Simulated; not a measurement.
# C2H4FGaO: a spread of methods and bases

How do the results and run time of C2H4FGaO respond when the settings are drawn wide?

The runs use an electronic-structure code, Gaussian basis; the settings change from run to run.

**1. The geometry**

The structure was relaxed beforehand with PBE0-D4 in a triple-zeta def2 set.

SMILES `F[CH]1O[CH2][GaH]1`, 9 atoms, charge 0, spin multiplicity 1.

Atoms are counted from 1 here; the program's logs count them from 0.

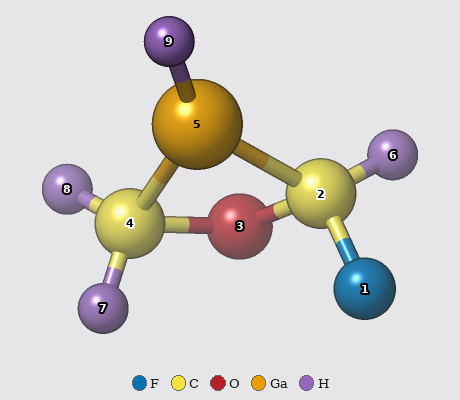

The geometry (fluorine blue, carbon yellow, oxygen red, gallium amber, hydrogen purple); atoms are numbered from 1 in the order of the file.

**2. RPBE/aug-pcseg-2**

Set apart from the defaults: multiplicity 3, D3(BJ) dispersion.

File in.yaml:

```yaml
crystal:
  periodic: [false, false, false]
  atoms:
    - {symbol: F, position_ang: [1.734052, -0.213688, 1.148561]}
    - {symbol: C, position_ang: [0.998298, 0.597678, 0.273806]}
    - {symbol: O, position_ang: [0.736113, -0.083894, -0.904989]}
    - {symbol: C, position_ang: [-0.536247, -0.752768, -0.774749]}
    - {symbol: Ga, position_ang: [-0.963082, 0.463712, 0.766266]}
    - {symbol: H, position_ang: [1.628476, 1.463796, 0.064427]}
    - {symbol: H, position_ang: [-0.401507, -1.812556, -0.537931]}
    - {symbol: H, position_ang: [-1.086300, -0.668055, -1.714216]}
    - {symbol: H, position_ang: [-2.109803, 1.005765, 1.678823]}
basis:
  gaussian: {orbitals: aug-pcseg-2}
magnetization: {spin_polarized: true, initial_magnetization: 2}
hamiltonian: {xc: {name: RPBE}, dispersion: d3bj}
```

The run is started by

```bash
dft run in.yaml --threads 4 --pin off --events-out ev --progress --plain --max-ram 10444MiB
```

What it wrote:

```text
Functional definition: RPBE
  name "RPBE"
  cite "Hammer, Hansen & Nørskov, Phys. Rev. B 59, 7413 (1999) doi:10.1103/PhysRevB.59.7413"
  cite "Perdew, Burke & Ernzerhof, Phys. Rev. Lett. 77, 3865 (1996) doi:10.1103/PhysRevLett.77.3865"
  parameter kappa = 0.804
  parameter beta = 0.06672455060314922
  exchange = rpbe_x(kappa = kappa, mu = beta*pi^2/3)
  correlation = pbe_c(beta = beta)
1486 factors; their error is unknown
mean field evaluation 1: about -59257.7909 eV, gradient 6.2e1 eV
mean field evaluation 2: about -59036.9395 eV, gradient 1.8e2 eV
mean field evaluation 4: about -59271.4796 eV, gradient 3.8e1 eV
mean field evaluation 8: about -59277.3072 eV, gradient 5.4e0 eV
mean field evaluation 16: about -59277.4609 eV, gradient 7.9e-2 eV
mean field evaluation 32: about -59277.4019 eV, gradient 1.0e-5 eV
mean field evaluation 64: about -59276.2779 eV, gradient 1.4e1 eV
mean field -59277.40186669 eV, -2178.4043389349 hartree, gradient 4.1e-6 eV, S^2 2.004576; 5 other end points of the search recorded, 0 dependent functions left out
reference -59277.40196318 eV, -2178.4043424807 hartree; 33, 31 occupied and 302, 304 virtual orbitals, 1486 factors
Total energy: -59278.40743942 eV, -2178.4412930512 hartree
```

Run time: 24 s. Hardware: 4 threads of Arm Neoverse V1, shared host; peak memory 1 GiB.

⟨S²⟩ 2.005.

**3. HF/aug-cc-pVDZ**

This run has multiplicity 3, atoms shaken by 0.03 Å, relativity set to scalar.

File in.yaml:

```yaml
crystal:
  periodic: [false, false, false]
  atoms:
    - {symbol: F, position_ang: [1.708843, -0.180357, 1.109398]}
    - {symbol: C, position_ang: [1.033432, 0.582607, 0.332466]}
    - {symbol: O, position_ang: [0.738122, -0.067002, -0.904897]}
    - {symbol: C, position_ang: [-0.536402, -0.754933, -0.760914]}
    - {symbol: Ga, position_ang: [-0.951362, 0.440965, 0.782864]}
    - {symbol: H, position_ang: [1.652856, 1.435115, 0.058999]}
    - {symbol: H, position_ang: [-0.433441, -1.789532, -0.523945]}
    - {symbol: H, position_ang: [-1.092099, -0.661063, -1.705738]}
    - {symbol: H, position_ang: [-2.083865, 0.991401, 1.643564]}
basis:
  gaussian: {orbitals: aug-cc-pVDZ}
magnetization: {spin_polarized: true, initial_magnetization: 2}
hamiltonian: {xc: {name: HF}, pseudopotentials: {relativity: scalar}}
output: {forces: true}
```

Same command.

What it wrote, cut to the lines that bear on the results:

```text
Functional definition: HF
  name "HF"
  cite "Fock, Z. Phys. 61, 126 (1930) doi:10.1007/BF01340294"
  parent pbe
[...]
1650 factors; integrals over basis functions are off by at most 7.9e-4 eV
[...]
mean field -59608.95432122 eV, -2190.5886669044 hartree, gradient 1.4e-5 eV, S^2 2.018823; 2 other end points of the search recorded, 0 dependent functions left out
[...]
reference -59608.95432122 eV, -2190.5886669044 hartree; 33, 31 occupied and 131, 133 virtual orbitals, 1650 factors
Total energy: -59608.95432122 eV, -2190.5886669044 hartree
Relativity: scalar
Atom 0 at     1.708843    -0.180357     1.109398 Å, force     0.440726    -1.025836     1.749656 eV/Å
Atom 1 at     1.033432     0.582607     0.332466 Å, force     3.618293    -1.010314    -6.483162 eV/Å
Atom 2 at     0.738122    -0.067002    -0.904897 Å, force     0.697198     0.948419     2.610824 eV/Å
Atom 3 at    -0.536402    -0.754933    -0.760914 Å, force    -0.828140     1.265149    -0.074078 eV/Å
Atom 4 at    -0.951362     0.440965     0.782864 Å, force    -4.239780    -1.220643     0.583322 eV/Å
Atom 5 at     1.652856     1.435115     0.058999 Å, force    -0.817510     0.924966     0.789067 eV/Å
Atom 6 at    -0.433441    -1.789532    -0.523945 Å, force     0.520278    -0.705037     0.109279 eV/Å
Atom 7 at    -1.092099    -0.661063    -1.705738 Å, force     0.328247     0.191626     0.488029 eV/Å
Atom 8 at    -2.083865     0.991401     1.643564 Å, force     0.280689     0.631671     0.227063 eV/Å
Dipole moment:     0.249533     0.146169    -0.133859 e Å
```

It took 22 s on 4 threads of Arm Neoverse V1, shared host; peak memory 0.64 GiB.

Largest force 7.493 eV/Å, dipole 1.53 D, ⟨S²⟩ 2.019.

**4. revPBE0/aug-pcseg-2**

This run has charge +1, multiplicity 2, density fitting with cc-pVTZ-jkfit, a grid of angular degree 11, finite nuclei, D3(BJ) dispersion.

File in.yaml:

```yaml
crystal:
  periodic: [false, false, false]
  atoms:
    - {symbol: F, position_ang: [1.734052, -0.213688, 1.148561]}
    - {symbol: C, position_ang: [0.998298, 0.597678, 0.273806]}
    - {symbol: O, position_ang: [0.736113, -0.083894, -0.904989]}
    - {symbol: C, position_ang: [-0.536247, -0.752768, -0.774749]}
    - {symbol: Ga, position_ang: [-0.963082, 0.463712, 0.766266]}
    - {symbol: H, position_ang: [1.628476, 1.463796, 0.064427]}
    - {symbol: H, position_ang: [-0.401507, -1.812556, -0.537931]}
    - {symbol: H, position_ang: [-1.086300, -0.668055, -1.714216]}
    - {symbol: H, position_ang: [-2.109803, 1.005765, 1.678823]}
basis:
  gaussian: {orbitals: aug-pcseg-2, fitting: {mean_field: cc-pVTZ-jkfit}, final_grid: {core_spheres: 5, valence_spheres: 4, degree: 11}, nuclear_model: gaussian}
total_charge: 1
magnetization: {spin_polarized: true, initial_magnetization: 1}
hamiltonian: {xc: {name: revPBE0}, dispersion: d3bj}
output: {forces: true}
```

The command is unchanged.

What it wrote, cut to the lines that bear on the results:

```text
Functional definition: revPBE0
  name "revPBE0"
  cite "Zhang & Yang, Phys. Rev. Lett. 80, 890 (1998) doi:10.1103/PhysRevLett.80.890"
  cite "Adamo & Barone, J. Chem. Phys. 110, 6158 (1999) doi:10.1063/1.478522"
  cite "Perdew, Burke & Ernzerhof, Phys. Rev. Lett. 77, 3865 (1996) doi:10.1103/PhysRevLett.77.3865"
[...]
643 factors; integrals over basis functions are off by at most 7.9e-1 eV
[...]
mean field -59266.34504712 eV, -2177.9980083101 hartree, gradient 8.5e-6 eV, S^2 0.754941; 4 other end points of the search recorded, 0 dependent functions left out
[...]
reference -59266.34508906 eV, -2177.9980098513 hartree; 32, 31 occupied and 303, 304 virtual orbitals, 643 factors
Total energy: -59266.68945976 eV, -2178.0106652412 hartree
Atom 0 at     1.734052    -0.213688     1.148561 Å, force    -1.767333     1.229801    -0.613204 eV/Å
Atom 1 at     0.998298     0.597678     0.273806 Å, force     4.324230    -3.449516    -2.588953 eV/Å
Atom 2 at     0.736113    -0.083894    -0.904989 Å, force     1.218273     1.594408     1.056233 eV/Å
Atom 3 at    -0.536247    -0.752768    -0.774749 Å, force    -0.031360    -0.449153     0.394074 eV/Å
Atom 4 at    -0.963082     0.463712     0.766266 Å, force    -3.613876    -0.576556     0.750344 eV/Å
Atom 5 at     1.628476     1.463796     0.064427 Å, force    -0.522159     0.834604     0.464974 eV/Å
Atom 6 at    -0.401507    -1.812556    -0.537931 Å, force     0.063759     0.190381     0.324263 eV/Å
Atom 7 at    -1.086300    -0.668055    -1.714216 Å, force    -0.233363     0.418414     0.202414 eV/Å
Atom 8 at    -2.109803     1.005765     1.678823 Å, force     0.561828     0.207618     0.009856 eV/Å
Dipole moment:    -0.388730     0.262456    -0.002903 e Å
```

Wall time 27 s (4 threads of Arm Neoverse V1, shared host); peak memory 0.96 GiB.

Largest force 6.107 eV/Å, ⟨S²⟩ 0.755.

**5. r2SCAN50/def2-SVP**

in.yaml: that of step 4 with these lines changed.

```diff
@@ -13,6 +13,4 @@
 basis:
-  gaussian: {orbitals: aug-pcseg-2, fitting: {mean_field: cc-pVTZ-jkfit}, final_grid: {core_spheres: 5, valence_spheres: 4, degree: 11}, nuclear_model: gaussian}
-total_charge: 1
-magnetization: {spin_polarized: true, initial_magnetization: 1}
-hamiltonian: {xc: {name: revPBE0}, dispersion: d3bj}
+  gaussian: {orbitals: def2-SVP}
+hamiltonian: {xc: {name: r2SCAN50}}
 output: {forces: true}
```

Same command.

What it wrote, cut to the lines that bear on the results:

```text
Functional definition: r2SCAN50
  name "r2SCAN50"
  cite "Bursch, Neugebauer, Ehlert & Grimme, J. Chem. Phys. 156, 134105 (2022) doi:10.1063/5.0086040"
  cite "Furness, Kaplan, Ning, Perdew & Sun, J. Phys. Chem. Lett. 11, 8208 (2020) doi:10.1021/acs.jpclett.0c02405"
  cite "Furness, Kaplan, Ning, Perdew & Sun, J. Phys. Chem. Lett. 11, 9248 (2020) doi:10.1021/acs.jpclett.0c03077"
  parent r2scan
[...]
1078 factors; integrals over basis functions are off by at most 1.4e-3 eV
[...]
mean field -59260.21949743 eV, -2177.7728985112 hartree, gradient 2.0e-5 eV, S^2 0.000000; 0 other end points of the search recorded, 0 dependent functions left out
[...]
reference -59260.21950374 eV, -2177.7728987431 hartree; 32, 32 occupied and 76, 76 virtual orbitals, 1078 factors
Total energy: -59260.21950374 eV, -2177.7728987431 hartree
Atom 0 at     1.734052    -0.213688     1.148561 Å, force    -0.533801     0.490017    -0.584493 eV/Å
Atom 1 at     0.998298     0.597678     0.273806 Å, force     0.167064    -0.749730     0.032766 eV/Å
Atom 2 at     0.736113    -0.083894    -0.904989 Å, force    -0.466033     0.021573     0.709219 eV/Å
Atom 3 at    -0.536247    -0.752768    -0.774749 Å, force     0.497993     0.396066     0.073360 eV/Å
Atom 4 at    -0.963082     0.463712     0.766266 Å, force     0.216433    -0.049614    -0.114971 eV/Å
Atom 5 at     1.628476     1.463796     0.064427 Å, force    -0.044752    -0.034873     0.011796 eV/Å
Atom 6 at    -0.401507    -1.812556    -0.537931 Å, force    -0.001965     0.026149    -0.025374 eV/Å
Atom 7 at    -1.086300    -0.668055    -1.714216 Å, force     0.009005    -0.027220     0.020800 eV/Å
Atom 8 at    -2.109803     1.005765     1.678823 Å, force     0.156055    -0.072367    -0.123103 eV/Å
Dipole moment:    -0.612086     0.211655     0.088843 e Å
```

Run time: 3.2 s. Hardware: 4 threads of Arm Neoverse V1, shared host.

Largest force 0.931 eV/Å, dipole 3.14 D.

**6. PBE-QIDH/def2-TZVPD**

Options: atoms shaken by 0.03 Å, a point charge of 0.50 e beside it.

File in.yaml:

```yaml
crystal:
  periodic: [false, false, false]
  atoms:
    - {symbol: F, position_ang: [1.796467, -0.189093, 1.091473]}
    - {symbol: C, position_ang: [0.962337, 0.623784, 0.268863]}
    - {symbol: O, position_ang: [0.749168, -0.055085, -0.894587]}
    - {symbol: C, position_ang: [-0.570018, -0.722163, -0.798217]}
    - {symbol: Ga, position_ang: [-0.984373, 0.441250, 0.797673]}
    - {symbol: H, position_ang: [1.625711, 1.456009, 0.127096]}
    - {symbol: H, position_ang: [-0.360266, -1.833145, -0.548382]}
    - {symbol: H, position_ang: [-1.088355, -0.613398, -1.750722]}
    - {symbol: H, position_ang: [-2.115733, 0.979890, 1.692758]}
basis:
  gaussian: {orbitals: def2-TZVPD, point_charges: [{charge: 0.50, position_ang: [6.731, 0.628, -0.791]}]}
hamiltonian: {xc: {name: PBE-QIDH}}
```

Launched as before.

What it wrote, cut to the lines that bear on the results:

```text
Functional definition: PBE-QIDH
  name "PBE-QIDH"
  cite "Brémond, Sancho-García, Pérez-Jiménez & Adamo, J. Chem. Phys. 141, 031101 (2014) doi:10.1063/1.4890314"
  cite "Perdew, Burke & Ernzerhof, Phys. Rev. Lett. 77, 3865 (1996) doi:10.1103/PhysRevLett.77.3865"
[...]
1627 factors; integrals over basis functions are off by at most 9.8e-4 eV
[...]
mean field -59246.99355928 eV, -2177.2868542489 hartree, gradient 1.5e-6 eV, S^2 0.000000; 0 other end points of the search recorded, 0 dependent functions left out
13 core orbitals not correlated: weight in the atoms' cores, before any rotation towards them, 1.000 or more for the frozen orbitals, at most 0.000 for the correlated occupied ones
reference -59246.99357651 eV, -2177.2868548822 hartree; 19, 19 occupied and 212, 212 virtual orbitals, 1627 factors
second order -31.87375037 eV of doubles, -0.00000000 eV of singles
Total energy: -59257.61815997 eV, -2177.6773011226 hartree
```

Run time: 8 s. Hardware: 4 threads of Arm Neoverse V1, shared host; peak memory 0.78 GiB.

(Continued in part 2 of 2.)
